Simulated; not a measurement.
# Bands of CaF₂ along high-symmetry lines by LDA and HSE06

Fluorite (CaF₂), cubic, space group Fm3̄m (No. 225), a = 5.462 Å. The same cell and path were run with LDA and HSE06. Each set has its zero at its own valence-band top.

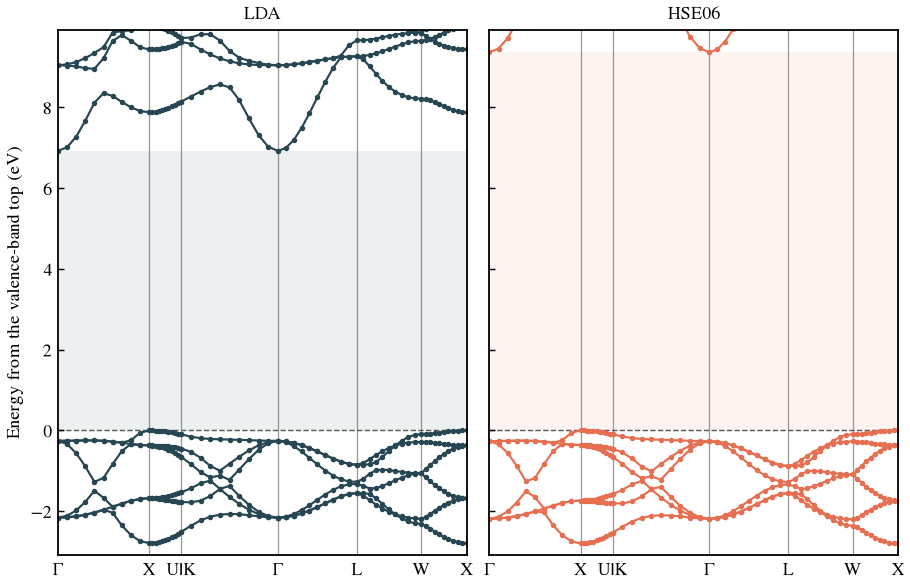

| functional | gap on the path (eV) | smallest vertical gap (eV) | valence top | conduction bottom |
| --- | --- | --- | --- | --- |
| LDA | 6.93 | 7.18 | X | Γ |
| HSE06 | 9.37 | 9.64 | X | Γ |

HSE06 gives the widest gap on this path, 9.37 eV, and LDA the narrowest, 6.93 eV: 2.44 eV apart. Both band edges stay at the same points.

Unless a measurement is named, the values are calculated.

Run times and hardware (SCF and bands, CaF2, 3 atoms, cutoff 420 eV), all on 12 threads of Arm Neoverse V2, shared host:

| level | k-mesh | wall time |
| --- | --- | --- |
| LDA | 8×8×8 | 0.8 s |
| HSE06 | 6×6×6 | 46 s |
